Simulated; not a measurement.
P: geometry relaxation (part 1 of 2)

System: P (2 atoms in the cell).
Method: DFT r2SCAN+D3(BJ), scalar-relativistic, plane waves, PAW, no spin polarisation.

The structure derives from a Materials Project entry. Figures and captions count atoms from 1; the log counts them from 0 in places.

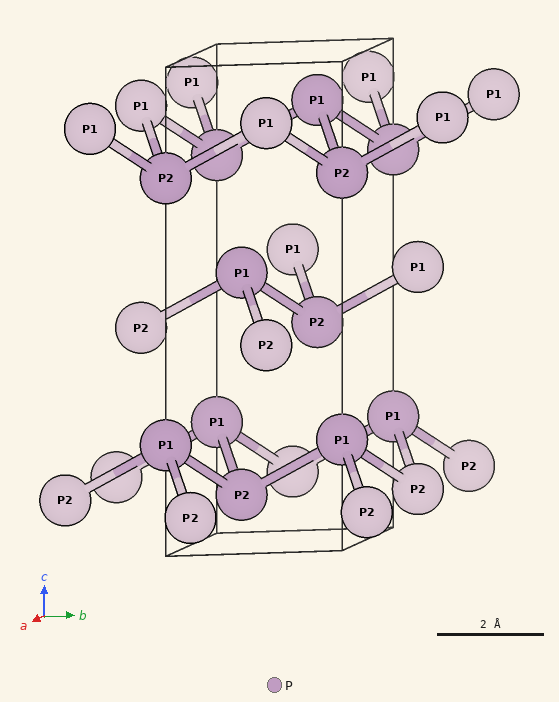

**Figure 1.** The starting structure (ball-and-stick view of the cell 3 times as large as that of the calculation, set on its symmetry axes, seen slightly off an axis; neighbours outside the cell are drawn fainter; atoms are numbered from 1 in the order of the input). Near neighbours in the crystal (not all of them lie inside the picture): P has 3 P at 2.29 Å.

### Input file
```yaml
crystal:
  lattice:
    - [1.725725178, 0.9963478961, 3.1296800121]
    - [-1.725725178, 0.9963478961, 3.1296800121]
    - [0.0, -1.9926957921, 3.1296800121]
  atoms:
    - { symbol: P, position: [0.22708025, 0.22708025, 0.22708025] }
    - { symbol: P, position: [0.77291975, 0.77291975, 0.77291975] }
basis:
  ecutwfc: 500
kpoints:
  mp_grid: { grid: [9, 9, 9] }
hamiltonian:
  xc: r2scan
  dispersion: d3bj
scf:
  occupations: { method: gaussian, width: 0.1 }
output:
  forces: true
  stress: true
  eigenvalues: true
relax:
  adjacent_minimum: "off"
  f_tol: 0.05
  max_steps: 60
  cell: { stress_tol: 0.3, p_target: 11.2 }
```

Machine: 1 thread of Arm Neoverse V2, 24 GiB of memory available, shared host.

Command:
```bash
dft run input.yaml --threads 1 --pin off --max-ram 2560MiB --backend cpu --events-out ev --progress --plain --runs-dir out
```

### Log
```
Warning: the engine holds no damping parameters fitted to this dispersion correction and functional, so the run takes those fitted to r2scan beside the three-body term, which d3bj leaves out (hamiltonian.dispersion, under Limitations)
Engine: dft, aarch64-unknown-linux-gnu
Pseudopotentials: kind: paw
Pseudopotential: P, paw, valence charge 5, recommended cutoff 500 eV (meta_gga), P.paw
Functional definition: r2SCAN
  parameter k0 = 0.174
  parameter k1 = 0.065
  parameter a1 = 4.9479
  exchange = r2scan_x(k0 = k0, k1 = k1, a1 = a1)
  correlation = r2scan_c
Crystal: 2 atoms, lattice volume = 32.287 Å³
Basis set: ecut = 500 eV, 821 PW (Γ), exchange–correlation on 120×120×120 points (64 copies of the dense FFT grid, shifted against one another)
Bands: 9, of which v1, the nominal top of the filled ones, is band 5 counted from 1 (4 counted from 0)
Symmetry: 12 space group operations
Space group: R-3m (ITA 166), of the structure as read, at distance tolerance 3.2e-5 Å
k-points: 85 of 729
Non-local potential: P, projectors of the file, l = 0: 2, l = 1: 2, l = 2: 2
PAW form: soft (Blöchl's): semilocal exchange-correlation on the pseudo side does not see the compensation charge
PAW frozen core: P, regenerated for the run's functional (the file was generated under x = pbe(κ = 0.804, μ = 0.2195149727645171), c = pbe(β = 0.06672455060314922))
PAW one-centre angular grid: P, 302 points (default); XC on 160 Gauss nodes
Initial density: superposition of atomic densities (neutral atoms: chi_scale 0, normalization atom), corrected by the library's trained network
Initial wavefunctions: pseudopotential atomic-orbital guess
Functional: x = r2scan, c = r2scan; τ floored in thin density (d = 2e-4 eV/Å³)
SCF iter   1: F=—  HF=-1518.541887 eV  |F-HF|=—  |Δ(HF+E_count)|=         —  Δρ=5.31e-3  dr2=6.91e-3  dr2_τ=1.13e-2  ethr=1.77e-3  ⟨swp⟩=6.6  Hψ=6746  notcnv=0
preconditioner: auto → none  [insulator: Δε(μ)=0.208 eV  Ē_g=11.542 eV  σ=0.100 eV  W_gap=0.68  n_scr=8 (ndim 8)  ℏωp=20.7 eV  f_vac=0.000  D(μ)=0.33/eV (n_scr^D=0)  ε∞_Penn≈4.2]
SCF iter   2: F=—  HF=-1518.571087 eV  |F-HF|=—  |Δ(HF+E_count)|=   2.92e-2  Δρ=2.97e-3  dr2=1.75e-3  dr2_τ=4.24e-5  ethr=6.91e-5  ⟨swp⟩=2.0  Hψ=2206  notcnv=0
SCF iter   3: F=—  HF=-1518.571614 eV  |F-HF|=—  |Δ(HF+E_count)|=   5.27e-4  Δρ=3.45e-4  dr2=3.29e-5  dr2_τ=2.33e-6  ethr=1.75e-5  ⟨swp⟩=1.3  Hψ=842  notcnv=0
SCF iter   4: F=—  HF=-1518.571614 eV  |F-HF|=—  |Δ(HF+E_count)|=   2.07e-7  Δρ=7.41e-5  dr2=1.28e-6  dr2_τ=3.26e-8  ethr=3.29e-7  ⟨swp⟩=2.4  Hψ=1158  notcnv=0
SCF iter   5: F=—  HF=-1518.571614 eV  |F-HF|=—  |Δ(HF+E_count)|=   3.81e-7  Δρ=2.94e-5  dr2=2.36e-7  dr2_τ=4.34e-9  ethr=1.28e-8  ⟨swp⟩=2.1  Hψ=1155  notcnv=0
SCF iter   6: F=-1518.571614 eV  HF=-1518.571614 eV  |F-HF|=5.62e-9  |Δ(HF+E_count)|=   4.39e-8  Δρ=9.24e-6  dr2=2.20e-8  dr2_τ=3.12e-10  ethr=1.00e-9  ⟨swp⟩=7.0  Hψ=4262  notcnv=0
SCF 1 converged in 6 iterations: F = -1518.571614 eV  dr2 = 2.20e-8
  greatest PAW one-centre occupation: 0.808 electrons in one spin orbital (limit 2), on the P atom at site 1 (counted from 0), in its partial waves of l = 0
relax step   1: F+E_penalty+E_count = -1518.57161431 eV  Δ(F+E_penalty+E_count) = +0.000e0 eV  max|allowed force component| = 3.547e-2 eV/Å  Δτ_max = 0.0000 Å  P = -1.335 GPa  Ω = 32.287 Å³  (6 SCF iters, dr2 threshold 1.00e-7 eV, accepted)
Crystal: 2 atoms, lattice volume = 28.786 Å³
Basis set: ecut = 500 eV, 725 PW (Γ), exchange–correlation on 120×120×120 points (64 copies of the dense FFT grid, shifted against one another)
Initial density: handed on by an earlier stage of this run
Initial wavefunctions: those handed on with the density
iter 1 solved again at ethr=1.21e-4 eV; its pass at ethr=3.10e-3 eV (dr2=1.21e-2 eV) is discarded
SCF iter   1: F=—  HF=-1518.464347 eV  |F-HF|=—  |Δ(HF+E_count)|=         —  Δρ=7.49e-3  dr2=1.21e-2  dr2_τ=1.56e-2  ethr=1.21e-4  ⟨swp⟩=2.0  Hψ=7767  notcnv=0
preconditioner: auto → none  [metal: Δε(μ)=0.015 eV  Ē_g=12.237 eV  σ=0.100 eV  W_gap=0.09  n_scr=8 (ndim 8)  ℏωp=21.9 eV  f_vac=0.000  D(μ)=0.60/eV (n_scr^D=0)]
SCF iter   2: F=—  HF=-1518.529943 eV  |F-HF|=—  |Δ(HF+E_count)|=   6.56e-2  Δρ=3.90e-3  dr2=2.76e-3  dr2_τ=7.84e-5  ethr=1.21e-4  ⟨swp⟩=2.0  Hψ=1533  notcnv=0
SCF iter   3: F=—  HF=-1518.530986 eV  |F-HF|=—  |Δ(HF+E_count)|=   1.04e-3  Δρ=9.53e-4  dr2=1.45e-4  dr2_τ=6.14e-6  ethr=2.76e-5  ⟨swp⟩=1.9  Hψ=995  notcnv=0
SCF iter   4: F=—  HF=-1518.531052 eV  |F-HF|=—  |Δ(HF+E_count)|=   6.58e-5  Δρ=1.04e-4  dr2=2.75e-6  dr2_τ=6.31e-8  ethr=1.45e-6  ⟨swp⟩=2.0  Hψ=1191  notcnv=0
SCF iter   5: F=-1518.531052 eV  HF=-1518.531052 eV  |F-HF|=1.43e-10  |Δ(HF+E_count)|=   2.81e-7  Δρ=6.59e-6  dr2=1.02e-8  dr2_τ=5.91e-10  ethr=2.00e-9  ⟨swp⟩=8.3  Hψ=4872  notcnv=0
SCF 2 converged in 5 iterations: F = -1518.531052 eV  dr2 = 1.02e-8
  greatest PAW one-centre occupation: 0.803 electrons in one spin orbital (limit 2), on the P atom at site 1 (counted from 0), in its partial waves of l = 0
relax step   2: F+E_penalty+E_count = -1518.53105248 eV  Δ(F+E_penalty+E_count) = +4.056e-2 eV  max|allowed force component| = 1.033e-1 eV/Å  Δτ_max = 0.0480 Å  P = +7.387 GPa  Ω = 28.786 Å³  energy of the carried Pulay correction = +4.784e-4 eV  (5 SCF iters, dr2 threshold 2.00e-7 eV, accepted)
Crystal: 2 atoms, lattice volume = 27.131 Å³
Basis set: ecut = 500 eV, 683 PW (Γ), exchange–correlation on 120×120×120 points (64 copies of the dense FFT grid, shifted against one another)
iter 1 solved again at ethr=3.96e-5 eV; its pass at ethr=3.10e-3 eV (dr2=3.96e-3 eV) is discarded
SCF iter   1: F=—  HF=-1518.442646 eV  |F-HF|=—  |Δ(HF+E_count)|=         —  Δρ=5.29e-3  dr2=3.90e-3  dr2_τ=6.32e-3  ethr=3.96e-5  ⟨swp⟩=1.3  Hψ=7720  notcnv=0
preconditioner: auto → none  [metal: Δε(μ)=0.027 eV  Ē_g=12.650 eV  σ=0.100 eV  W_gap=0.15  n_scr=8 (ndim 8)  ℏωp=22.5 eV  f_vac=0.000  D(μ)=0.65/eV (n_scr^D=0)]
SCF iter   2: F=—  HF=-1518.463305 eV  |F-HF|=—  |Δ(HF+E_count)|=   2.07e-2  Δρ=3.04e-3  dr2=1.36e-3  dr2_τ=3.08e-5  ethr=3.90e-5  ⟨swp⟩=2.0  Hψ=1510  notcnv=0
SCF iter   3: F=—  HF=-1518.463907 eV  |F-HF|=—  |Δ(HF+E_count)|=   6.02e-4  Δρ=4.86e-4  dr2=7.51e-5  dr2_τ=2.77e-6  ethr=1.36e-5  ⟨swp⟩=2.1  Hψ=1193  notcnv=0
SCF iter   4: F=—  HF=-1518.463899 eV  |F-HF|=—  |Δ(HF+E_count)|=   7.68e-6  Δρ=1.88e-4  dr2=9.43e-6  dr2_τ=2.03e-7  ethr=7.51e-7  ⟨swp⟩=2.0  Hψ=1080  notcnv=0
SCF iter   5: F=—  HF=-1518.463901 eV  |F-HF|=—  |Δ(HF+E_count)|=   2.06e-6  Δρ=9.32e-5  dr2=2.24e-6  dr2_τ=4.83e-8  ethr=9.43e-8  ⟨swp⟩=1.0  Hψ=765  notcnv=0
SCF iter   6: F=-1518.463902 eV  HF=-1518.463902 eV  |F-HF|=1.71e-8  |Δ(HF+E_count)|=   8.47e-7  Δρ=1.16e-5  dr2=3.01e-8  dr2_τ=6.61e-10  ethr=2.00e-9  ⟨swp⟩=4.4  Hψ=4373  notcnv=0
SCF 3 converged in 6 iterations: F = -1518.463902 eV  dr2 = 3.01e-8
  greatest PAW one-centre occupation: 0.797 electrons in one spin orbital (limit 2), on the P atom at site 1 (counted from 0), in its partial waves of l = 0
relax step   3: F+E_penalty+E_count = -1518.46390197 eV  Δ(F+E_penalty+E_count) = +6.715e-2 eV  max|allowed force component| = 2.730e-1 eV/Å  Δτ_max = 0.0300 Å  P = +12.153 GPa  Ω = 27.131 Å³  energy of the carried Pulay correction = +7.309e-4 eV  (6 SCF iters, dr2 threshold 2.00e-7 eV, accepted)
Crystal: 2 atoms, lattice volume = 26.852 Å³
Basis set: ecut = 500 eV, 687 PW (Γ), exchange–correlation on 120×120×120 points (64 copies of the dense FFT grid, shifted against one another)
iter 1 solved again at ethr=4.77e-4 eV; its pass at ethr=3.10e-3 eV (dr2=4.77e-2 eV) is discarded
SCF iter   1: F=—  HF=-1518.408557 eV  |F-HF|=—  |Δ(HF+E_count)|=         —  Δρ=1.88e-2  dr2=4.80e-2  dr2_τ=3.94e-2  ethr=4.77e-4  ⟨swp⟩=1.0  Hψ=7676  notcnv=0
preconditioner: auto → none  [metal: Δε(μ)=0.027 eV  Ē_g=12.658 eV  σ=0.100 eV  W_gap=0.15  n_scr=6 (ndim 8)  ℏωp=22.7 eV  f_vac=0.000  D(μ)=0.73/eV (n_scr^D=0)]
SCF iter   2: F=—  HF=-1518.441658 eV  |F-HF|=—  |Δ(HF+E_count)|=   3.31e-2  Δρ=1.04e-2  dr2=1.37e-2  dr2_τ=1.18e-4  ethr=4.77e-4  ⟨swp⟩=3.0  Hψ=1453  notcnv=0
SCF iter   3: F=—  HF=-1518.444718 eV  |F-HF|=—  |Δ(HF+E_count)|=   3.06e-3  Δρ=6.56e-4  dr2=1.53e-4  dr2_τ=1.06e-5  ethr=1.37e-4  ⟨swp⟩=1.0  Hψ=765  notcnv=0
SCF iter   4: F=—  HF=-1518.444706 eV  |F-HF|=—  |Δ(HF+E_count)|=   1.23e-5  Δρ=1.54e-4  dr2=2.46e-6  dr2_τ=3.11e-7  ethr=1.53e-6  ⟨swp⟩=2.2  Hψ=1146  notcnv=0
SCF iter   5: F=-1518.444712 eV  HF=-1518.444711 eV  |F-HF|=4.73e-7  |Δ(HF+E_count)|=   5.44e-6  Δρ=4.44e-5  dr2=1.60e-7  dr2_τ=1.39e-8  ethr=2.00e-9  ⟨swp⟩=7.5  Hψ=4894  notcnv=0
SCF 4 converged in 5 iterations: F = -1518.444712 eV  dr2 = 1.60e-7
  greatest PAW one-centre occupation: 0.794 electrons in one spin orbital (limit 2), on the P atom at site 1 (counted from 0), in its partial waves of l = 0
relax step   4: F+E_penalty+E_count = -1518.44471164 eV  Δ(F+E_penalty+E_count) = +1.919e-2 eV  max|allowed force component| = 4.462e-2 eV/Å  Δτ_max = 0.1302 Å  P = +7.560 GPa  Ω = 26.852 Å³  energy of the carried Pulay correction = +7.649e-4 eV  (5 SCF iters, dr2 threshold 2.00e-7 eV, accepted)
Crystal: 2 atoms, lattice volume = 26.255 Å³
Basis set: ecut = 500 eV, 645 PW (Γ), exchange–correlation on 120×120×120 points (64 copies of the dense FFT grid, shifted against one another)
iter 1 solved again at ethr=9.04e-5 eV; its pass at ethr=3.10e-3 eV (dr2=9.04e-3 eV) is discarded
SCF iter   1: F=—  HF=-1518.416301 eV  |F-HF|=—  |Δ(HF+E_count)|=         —  Δρ=7.97e-3  dr2=8.97e-3  dr2_τ=6.09e-3  ethr=9.04e-5  ⟨swp⟩=1.0  Hψ=7556  notcnv=0
preconditioner: auto → none  [metal: Δε(μ)=0.045 eV  Ē_g=12.857 eV  σ=0.100 eV  W_gap=0.24  n_scr=8 (ndim 8)  ℏωp=22.9 eV  f_vac=0.000  D(μ)=0.63/eV (n_scr^D=0)]
SCF iter   2: F=—  HF=-1518.423733 eV  |F-HF|=—  |Δ(HF+E_count)|=   7.43e-3  Δρ=4.40e-3  dr2=2.41e-3  dr2_τ=2.72e-5  ethr=8.97e-5  ⟨swp⟩=2.0  Hψ=1158  notcnv=0
SCF iter   3: F=—  HF=-1518.424268 eV  |F-HF|=—  |Δ(HF+E_count)|=   5.34e-4  Δρ=3.07e-4  dr2=3.30e-5  dr2_τ=2.16e-6  ethr=2.41e-5  ⟨swp⟩=1.0  Hψ=767  notcnv=0
SCF iter   4: F=—  HF=-1518.424263 eV  |F-HF|=—  |Δ(HF+E_count)|=   4.37e-6  Δρ=6.57e-5  dr2=6.86e-7  dr2_τ=4.52e-8  ethr=3.30e-7  ⟨swp⟩=2.4  Hψ=1144  notcnv=0
SCF iter   5: F=-1518.424264 eV  HF=-1518.424264 eV  |F-HF|=1.66e-8  |Δ(HF+E_count)|=   8.56e-7  Δρ=1.62e-5  dr2=3.64e-8  dr2_τ=1.67e-9  ethr=2.00e-9  ⟨swp⟩=7.1  Hψ=4526  notcnv=0
SCF 5 converged in 5 iterations: F = -1518.424264 eV  dr2 = 3.64e-8
relax step   5: F+E_penalty+E_count = -1518.42426407 eV  Δ(F+E_penalty+E_count) = +2.045e-2 eV  max|allowed force component| = 1.788e-1 eV/Å  Δτ_max = 0.0464 Å  P = +12.510 GPa  Ω = 26.255 Å³  energy of the carried Pulay correction = +8.743e-4 eV  (5 SCF iters, dr2 threshold 2.00e-7 eV, accepted)
Crystal: 2 atoms, lattice volume = 25.883 Å³
Basis set: ecut = 500 eV, 665 PW (Γ), exchange–correlation on 120×120×120 points (64 copies of the dense FFT grid, shifted against one another)
iter 1 solved again at ethr=7.87e-4 eV; its pass at ethr=3.10e-3 eV (dr2=7.87e-2 eV) is discarded
SCF iter   1: F=—  HF=-1517.925684 eV  |F-HF|=—  |Δ(HF+E_count)|=         —  Δρ=2.37e-2  dr2=7.93e-2  dr2_τ=9.62e-2  ethr=7.87e-4  ⟨swp⟩=1.0  Hψ=8183  notcnv=0
preconditioner: auto → none  [insulator: Δε(μ)=0.186 eV  Ē_g=13.112 eV  σ=0.100 eV  W_gap=0.61  n_scr=2 (ndim 8)  ℏωp=23.1 eV  f_vac=0.000  D(μ)=0.21/eV (n_scr^D=0)  ε∞_Penn≈4.1]
SCF iter   2: F=—  HF=-1518.016123 eV  |F-HF|=—  |Δ(HF+E_count)|=   9.04e-2  Δρ=1.29e-2  dr2=1.99e-2  dr2_τ=3.62e-4  ethr=7.87e-4  ⟨swp⟩=2.6  Hψ=1474  notcnv=0
SCF iter   3: F=—  HF=-1518.022554 eV  |F-HF|=—  |Δ(HF+E_count)|=   6.43e-3  Δρ=1.25e-3  dr2=4.75e-4  dr2_τ=2.77e-5  ethr=1.99e-4  ⟨swp⟩=2.9  Hψ=1264  notcnv=0
SCF iter   4: F=—  HF=-1518.022494 eV  |F-HF|=—  |Δ(HF+E_count)|=   6.08e-5  Δρ=1.95e-4  dr2=5.33e-6  dr2_τ=4.38e-7  ethr=4.75e-6  ⟨swp⟩=2.8  Hψ=1177  notcnv=0
SCF iter   5: F=—  HF=-1518.022505 eV  |F-HF|=—  |Δ(HF+E_count)|=   1.16e-5  Δρ=5.69e-5  dr2=3.42e-7  dr2_τ=1.65e-8  ethr=5.33e-8  ⟨swp⟩=2.0  Hψ=1191  notcnv=0
SCF iter   6: F=-1518.022506 eV  HF=-1518.022506 eV  |F-HF|=3.28e-9  |Δ(HF+E_count)|=   6.13e-7  Δρ=4.56e-6  dr2=2.94e-9  dr2_τ=1.22e-10  ethr=2.00e-9  ⟨swp⟩=7.5  Hψ=4485  notcnv=0
SCF 6 converged in 6 iterations: F = -1518.022506 eV  dr2 = 2.94e-9
  greatest PAW one-centre occupation: 0.800 electrons in one spin orbital (limit 2), on the P atom at site 1 (counted from 0), in its partial waves of l = 0
relax step   6: F+E_penalty+E_count = -1518.02250572 eV  Δ(F+E_penalty+E_count) = +4.018e-1 eV  max|allowed force component| = 2.541e0 eV/Å  Δτ_max = 0.1955 Å  P = +32.843 GPa  Ω = 25.883 Å³  energy of the carried Pulay correction = +9.578e-4 eV  (6 SCF iters, dr2 threshold 2.00e-7 eV, rejected (line search))
Crystal: 2 atoms, lattice volume = 27.037 Å³
Basis set: ecut = 500 eV, 677 PW (Γ), exchange–correlation on 120×120×120 points (64 copies of the dense FFT grid, shifted against one another)
iter 1 solved again at ethr=4.10e-4 eV; its pass at ethr=3.10e-3 eV (dr2=4.10e-2 eV) is discarded
SCF iter   1: F=—  HF=-1518.415518 eV  |F-HF|=—  |Δ(HF+E_count)|=         —  Δρ=1.56e-2  dr2=4.13e-2  dr2_τ=5.16e-2  ethr=4.10e-4  ⟨swp⟩=1.0  Hψ=7754  notcnv=0
preconditioner: auto → none  [metal: Δε(μ)=0.018 eV  Ē_g=12.632 eV  σ=0.100 eV  W_gap=0.10  n_scr=8 (ndim 8)  ℏωp=22.6 eV  f_vac=0.000  D(μ)=0.72/eV (n_scr^D=0)]
SCF iter   2: F=—  HF=-1518.468705 eV  |F-HF|=—  |Δ(HF+E_count)|=   5.32e-2  Δρ=8.49e-3  dr2=1.01e-2  dr2_τ=1.08e-4  ethr=4.10e-4  ⟨swp⟩=2.9  Hψ=1510  notcnv=0
SCF iter   3: F=—  HF=-1518.470066 eV  |F-HF|=—  |Δ(HF+E_count)|=   1.36e-3  Δρ=7.39e-4  dr2=1.70e-4  dr2_τ=1.29e-5  ethr=1.01e-4  ⟨swp⟩=2.0  Hψ=1189  notcnv=0
SCF iter   4: F=—  HF=-1518.470042 eV  |F-HF|=—  |Δ(HF+E_count)|=   2.43e-5  Δρ=1.83e-4  dr2=6.45e-6  dr2_τ=2.53e-7  ethr=1.70e-6  ⟨swp⟩=2.6  Hψ=1155  notcnv=0
SCF iter   5: F=—  HF=-1518.470046 eV  |F-HF|=—  |Δ(HF+E_count)|=   3.99e-6  Δρ=3.95e-5  dr2=1.88e-7  dr2_τ=5.75e-9  ethr=6.45e-8  ⟨swp⟩=2.4  Hψ=1167  notcnv=0
SCF iter   6: F=—  HF=-1518.470046 eV  |F-HF|=—  |Δ(HF+E_count)|=   3.92e-9  Δρ=3.13e-6  dr2=9.54e-10  dr2_τ=7.79e-11  ethr=1.88e-9  ⟨swp⟩=2.4  Hψ=1194  notcnv=0
SCF iter   7: F=-1518.470046 eV  HF=-1518.470046 eV  |F-HF|=1.48e-11  |Δ(HF+E_count)|=   2.06e-9  Δρ=1.78e-7  dr2=3.76e-12  dr2_τ=4.61e-13  ethr=7.20e-12  ⟨swp⟩=6.5  Hψ=4005  notcnv=0
SCF 7 converged in 7 iterations: F = -1518.470046 eV  dr2 = 3.76e-12
  greatest PAW one-centre occupation: 0.795 electrons in one spin orbital (limit 2), on the P atom at site 1 (counted from 0), in its partial waves of l = 0
relax step   7: F+E_penalty+E_count = -1518.47004553 eV  Δ(F+E_penalty+E_count) = -4.578e-2 eV  max|allowed force component| = 2.493e-1 eV/Å  Δτ_max = 0.0674 Å  P = +10.857 GPa  Ω = 27.037 Å³  energy of the carried Pulay correction = +7.437e-4 eV  (7 SCF iters, rejected (line search))
Crystal: 2 atoms, lattice volume = 26.491 Å³
iter 1 solved again at ethr=1.98e-5 eV; its pass at ethr=3.10e-3 eV (dr2=1.98e-3 eV) is discarded
```
